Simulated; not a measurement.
# K₂Te: how the Seebeck coefficient falls with doping

K₂Te, cubic, space group Fm3̄m (No. 225), with a = 7.873 Å. Bands from Quantum ESPRESSO (LDA, 14 × 14 × 14 k-points) were interpolated to a fine mesh. The curves assume rigid bands and one relaxation time τ for all carriers.

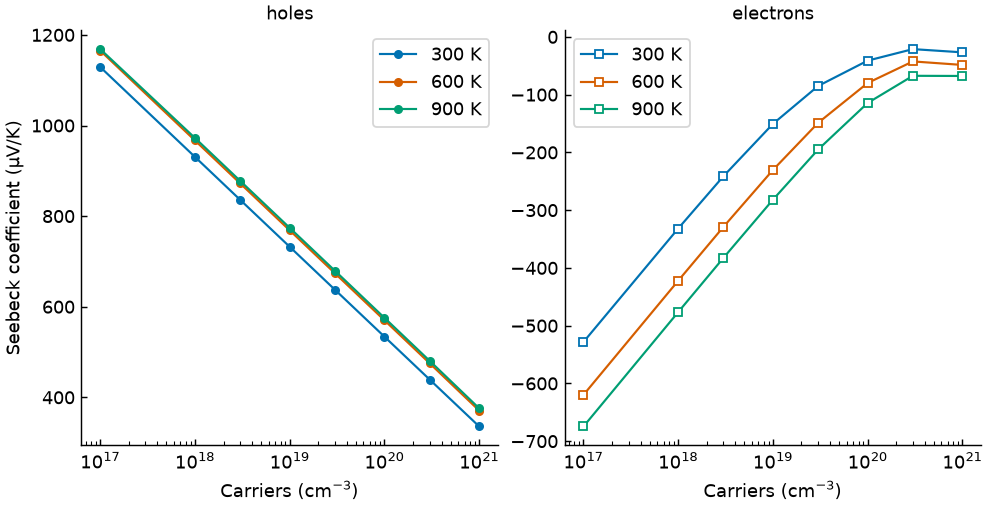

At 300 K and 10²⁰ carriers per cm³, S is 534 µV/K for holes and −41 µV/K for electrons. The density-of-states masses at 300 K, all valleys counted, are 45 m_e for holes and 0.28 m_e for electrons; the heavier side has the larger |S|. Heating from 300 to 900 K raises |S| at every doping shown. The bands have no spin–orbit coupling, which in a crystal with Te shifts and splits the band edges somewhat.

Unless a measurement is named, the values are calculated.

Measured cost of this study's runs, whether or not they are used above (Quantum ESPRESSO's pw.x, LDA, K2Te, 3 atoms, cutoff 40 Ry), all on 4 MPI ranks of Arm Neoverse V2, shared host:

| run | k-mesh | dense mesh | runs | wall time |
| --- | --- | --- | --- | --- |
| SCF | 4×4×4 | – | 1 | 5.7 s |
| cell relaxation | 6×6×6 | – | 1 | 69 s |
| SCF | 6×6×6 | – | 1 | 14 s |
| states at fixed density | 14×14×14 | 14×14×14 | 1 | 46 s |
| bands at fixed density | – | – | 4 | 10 to 74 s each |

Each time is that of one step. Some steps read the files of earlier runs, which need not all be listed here.

[This study's Quantum ESPRESSO runs used version 7.5.]
